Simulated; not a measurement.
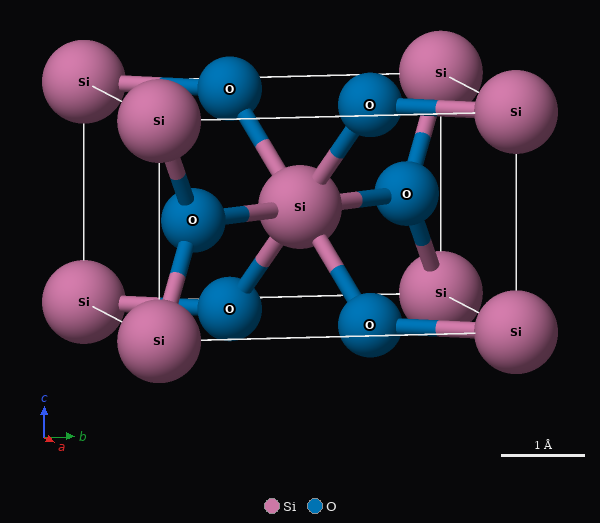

Fig. 1: The structure (ball-and-stick view of the cell of the calculation, seen slightly off an axis). An atom can appear more than once, as a periodic image.

## Single-point calculation of SiO$_{2}$

- system: SiO$_{2}$ (6 atoms in the cell)
- method: DFT PBE, scalar-relativistic, plane waves, PAW, PAW set soft_1, no spin polarisation

The structure derives from a Materials Project entry. Figures and captions count atoms from 1; the log counts them from 0 in places.

**What the program printed**
```
Engine: dft, x86_64-unknown-linux-gnu
Pseudopotentials: kind: paw
Pseudopotential: Si, paw, valence charge 4, recommended cutoff 420 eV (normal), [file]
Pseudopotential: O, paw, valence charge 6, recommended cutoff 420 eV (normal), [file]
Functional definition: PBE
  parameter kappa = 0.804
  parameter beta = 0.06672455060314922
  exchange = pbe_x(kappa = kappa, mu = beta*pi^2/3)
  correlation = pbe_c(beta = beta)
Crystal: 6 atoms, lattice volume = 50.516 Å³
Basis set: ecut = 520 eV, 1361 PW (Γ), exchange–correlation on 64×72×48 points (8 copies of the dense FFT grid, shifted against one another)
Bands: 22, of which v1, the nominal top of the filled ones, is band 16 counted from 1 (15 counted from 0)
Symmetry: 8 space group operations
Space group: Pnnm (ITA 58), of the structure as read, at distance tolerance 3.7e-5 Å
k-points: 80 of 288
Non-local potential: Si, projectors of the file, l = 0: 2, l = 1: 2, l = 2: 1
Non-local potential: O, projectors of the file, l = 0: 2, l = 1: 2, l = 2: 1
PAW form: soft (Blöchl's): semilocal exchange-correlation on the pseudo side does not see the compensation charge
PAW one-centre angular grid: Si, 110 points (default); XC on 64 Gauss nodes
PAW one-centre angular grid: O, 110 points (default); XC on 64 Gauss nodes
Initial density: superposition of atomic densities (chi_scale 0.1, normalization cell, long waves kept (reshape's long-wave potential 0.00 eV rms))
Initial wavefunctions: pseudopotential atomic-orbital guess
Functional: x = pbe(κ = 0.804, μ = 0.2195149727645171), c = pbe(β = 0.06672455060314922)
SCF iter   1: F=—  HF=-3548.323432 eV  |F-HF|=—  |Δ(HF+E_count)|=         —  Δρ=1.32e-1  dr2=7.49e0  ethr=3.10e-3  ⟨swp⟩=6.1  Hψ=9479  notcnv=0  defer=1
preconditioner: auto → none  [insulator: Δε(μ)=5.626 eV  Ē_g=18.054 eV  σ=0.050 eV  W_gap=1.00  n_scr=10 (ndim 8)  ℏωp=29.6 eV  f_vac=0.000  D(μ)=0.00/eV (n_scr^D=0)  ε∞_Penn≈3.7]
SCF iter   2: F=—  HF=-3546.603032 eV  |F-HF|=—  |Δ(HF+E_count)|=    1.72e0  Δρ=6.83e-2  dr2=9.72e-1  ethr=3.10e-3  ⟨swp⟩=3.1  Hψ=4423  notcnv=0  defer=146
SCF iter   3: F=—  HF=-3546.385046 eV  |F-HF|=—  |Δ(HF+E_count)|=   2.18e-1  Δρ=2.38e-2  dr2=9.88e-2  ethr=3.04e-3  ⟨swp⟩=2.6  Hψ=3553  notcnv=0  defer=146
SCF iter   4: F=—  HF=-3546.415024 eV  |F-HF|=—  |Δ(HF+E_count)|=   3.00e-2  Δρ=1.16e-3  dr2=2.94e-4  ethr=3.09e-4  ⟨swp⟩=2.8  Hψ=2453  notcnv=0  defer=146
SCF iter   5: F=—  HF=-3546.415374 eV  |F-HF|=—  |Δ(HF+E_count)|=   3.50e-4  Δρ=2.12e-4  dr2=6.78e-6  ethr=9.18e-7  ⟨swp⟩=2.0  Hψ=2864  notcnv=0  defer=146
SCF iter   6: F=—  HF=-3546.415376 eV  |F-HF|=—  |Δ(HF+E_count)|=   2.39e-6  Δρ=2.89e-5  dr2=1.99e-7  ethr=2.12e-8  ⟨swp⟩=2.0  Hψ=2772  notcnv=0  defer=146
SCF iter   7: F=-3546.415377 eV  HF=-3546.415377 eV  |F-HF|=3.65e-9  |Δ(HF+E_count)|=   2.57e-7  Δρ=3.65e-6  dr2=2.22e-9  ethr=3.13e-10  ⟨swp⟩=15.2  Hψ=14198  notcnv=0
SCF 1 converged in 7 iterations: F = -3546.415377 eV  dr2 = 2.22e-9
  greatest PAW one-centre occupation: 0.858 electrons in one spin orbital (limit 2), on the O atom at site 5 (counted from 0), in its partial waves of l = 0
```

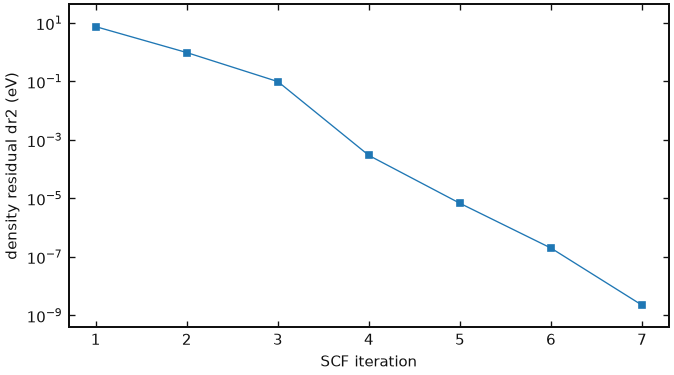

Fig. 2: Convergence of the self-consistent field: density residual dr2 against the SCF iteration. The residual falls at every step.

```
SCF converged after 7 iterations
Free energy (F): -3546.415377 eV
Harris-Foulkes:  -3546.415377 eV  (|F-HF|=3.65e-9)
Internal energy: -3546.415377 eV  (E = F + TS)
E sigma→0 (E₀):  -3546.415377 eV
Fermi energy:    11.052179 eV
--- Per-component energies (eV) ---
  E_band       = 39.808364
  E_kinetic    = 773.597689
  E_local      = -1232.407047  (includes V_loc(G=0)·N_el)
  E_nonlocal   = 247.367086
  E_hartree    = 447.938041
  E_xc         = -402.003173
  E_vxc        = -465.540627  (∫ρ·V_xc dr)
  E_paw        = -1675.730159  (= ΣΔE_a)
  E_vpaw       = -179.085270  (= ΣTr[D̂ρ^β])
  E_aug_tail   = 0.000858  (compensation charges beyond the density's cutoff)
  E_ewald      = -1705.178672
  E_smearing   = -0.000000  (= −TS)
  E_closure    = 0.000000  (closes the sum)
  Σ components = -3546.415377   (vs F -3546.415377, Δ=0.00e0)
--- Forces (eV/Å), atoms counted from 1 ---
  atom   1  Si     0.00000000     0.00000000     0.00000000
  atom   2  Si     0.00000000     0.00000000     0.00000000
  atom   3  O     -1.38246618     0.40032344     0.00000000
  atom   4  O     -1.38246618    -0.40032344     0.00000000
  atom   5  O      1.38246618    -0.40032344     0.00000000
  atom   6  O      1.38246618     0.40032344     0.00000000
  max |Σ_I F_I| component: 0.00e0 eV/Å
--- Stress (GPa, compression-positive) ---
      -19.918283       0.000000       0.000000
        0.000000     -12.657749       0.000000
        0.000000       0.000000     -12.962567
  P = ⅓ Tr σ = -15.1795 GPa (-151.795 kbar)
--- Band table (eV; the first three rows and the last of 80) ---
  k-point 0: bands = ["-12.3137", "-9.2515", "-9.1678", "-8.9670", "-0.7930", "2.4374", "3.7393", "4.3300", "4.5446", "4.7279", "6.5853", "6.8220", "6.9861", "8.4705", "8.5751", "8.7623", "13.3420", "15.8674", "17.1708", "17.6757", "20.4235", "20.7083"]
  k-point 1: bands = ["-12.1194", "-9.1419", "-9.1236", "-8.8722", "-0.6896", "2.6221", "3.7715", "4.2654", "4.3803", "4.4572", "5.9243", "6.0479", "6.1438", "8.4467", "8.5101", "8.6060", "14.0700", "16.8116", "17.8453", "18.4758", "19.8213", "20.5891"]
  k-point 2: bands = ["-11.5662", "-9.0838", "-8.8553", "-8.6344", "-0.4676", "2.9706", "3.1247", "3.4158", "4.5138", "4.6151", "4.6406", "4.7919", "5.0472", "8.1104", "8.1475", "8.2732", "15.2042", "18.1067", "19.0329", "19.1227", "19.9749", "21.1857"]
  k-point 79: bands = ["-9.5224", "-9.5224", "-8.6687", "-8.6687", "-0.5552", "-0.5552", "1.8443", "1.8443", "4.9594", "4.9594", "5.2646", "5.2646", "7.3275", "7.3275", "8.1490", "8.1490", "15.3211", "15.3211", "18.7548", "18.7548", "20.6129", "20.6129"]
```

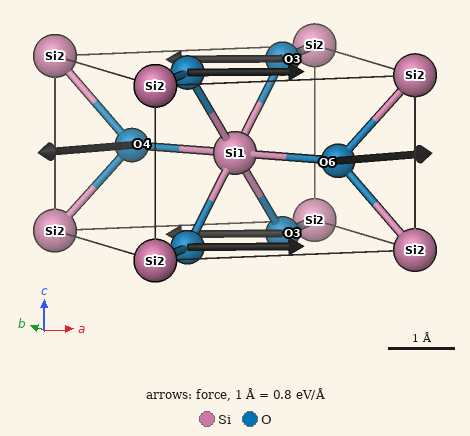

Fig. 3: Forces on the atoms as black arrows (ball-and-stick view of the cell of the calculation, seen slightly off an axis; atoms are numbered from 1 in the order of the input). The largest act on all 4 O atoms (1.44 eV/Å). The geometry is not a stationary point of this energy.

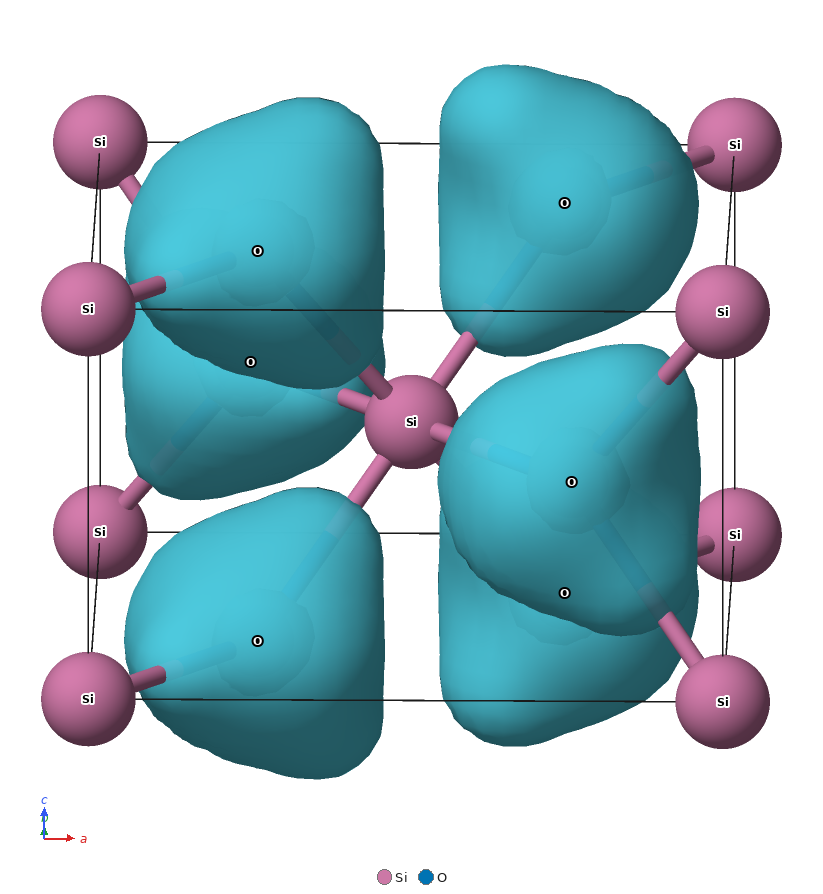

Fig. 4: Isosurface of the ELF at 0.65 (cyan), seen at an oblique angle. Only the valence region is drawn (cores and ρ < 0.01 e/Å³ removed). Sticks mark near contacts. The outline is the cell set on symmetry axes. Along the contacts the grid gives the following. Si–O (1.81 Å): the ELF peaks at about 0.85 between the atoms, which marks a shared but strongly polarised pair. Si–O (1.92 Å): the ELF peaks at about 0.85 between the atoms, which marks a shared but strongly polarised pair. The fields are those of the smooth PAW valence density.

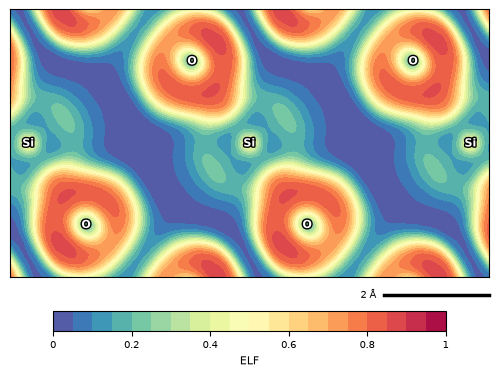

Fig. 5: Electron localisation function on the (001) plane of the conventional cell. Atoms in the plane: Si and O. Si–O (1.92 Å): the ELF peaks at about 0.85 between the atoms (a shared but strongly polarised pair).

The run was set up as follows.

**The input**
```yaml
crystal:
  lattice:
    - [4.2358788266, 0.0, 0.0]
    - [0.0, 4.4336943678, 0.0]
    - [0.0, 0.0, 2.6897743046]
  atoms:
    - { symbol: Si, position: [0.5, 0.5, 0.5] }
    - { symbol: Si, position: [0.0, 0.0, 0.0] }
    - { symbol: O, position: [0.739587022, 0.6464385634, 0.0] }
    - { symbol: O, position: [0.239587022, 0.8535614366, 0.5] }
    - { symbol: O, position: [0.260412978, 0.3535614366, 0.0] }
    - { symbol: O, position: [0.760412978, 0.1464385634, 0.5] }
basis:
  ecutwfc: 520.0
kpoints:
  mp_grid: { grid: [6, 6, 8] }
hamiltonian:
  xc: pbe
  pseudopotentials: { kind: paw, paw: { folder: soft_1 } }
scf:
  occupations: { method: gaussian, width: 0.05 }
output:
  forces: true
  stress: true
  eigenvalues: true
  write_density: true
  write_potential: true
  elf: true
  volumetric_format: npy
```

Run as:
```bash
dft run input.yaml --threads 2 --pin off --max-ram 4096MiB --backend cpu --events-out ev --progress --plain --runs-dir out
```

**Results in brief**

- outcome: converged
- space group (tolerance 0.01 Å): Pnnm (58)
- electrons treated: 32
- free energy: −3546.4154 eV
- Fermi energy: 11.052 eV
- gap on the k-point mesh: 4.58 eV
- pressure: −15.18 GPa
- largest force (length of the vector): 1.439 eV/Å
- hardware: 2 threads of AMD EPYC (Zen 3), 32 GiB of memory available, shared host
- wall time: 3.9 s (CPU time 7.6 s)
- peak memory: 0.44 GiB

**Notes**

The cell is under a tension of 15.2 GPa at this level, so it is not at its equilibrium volume.
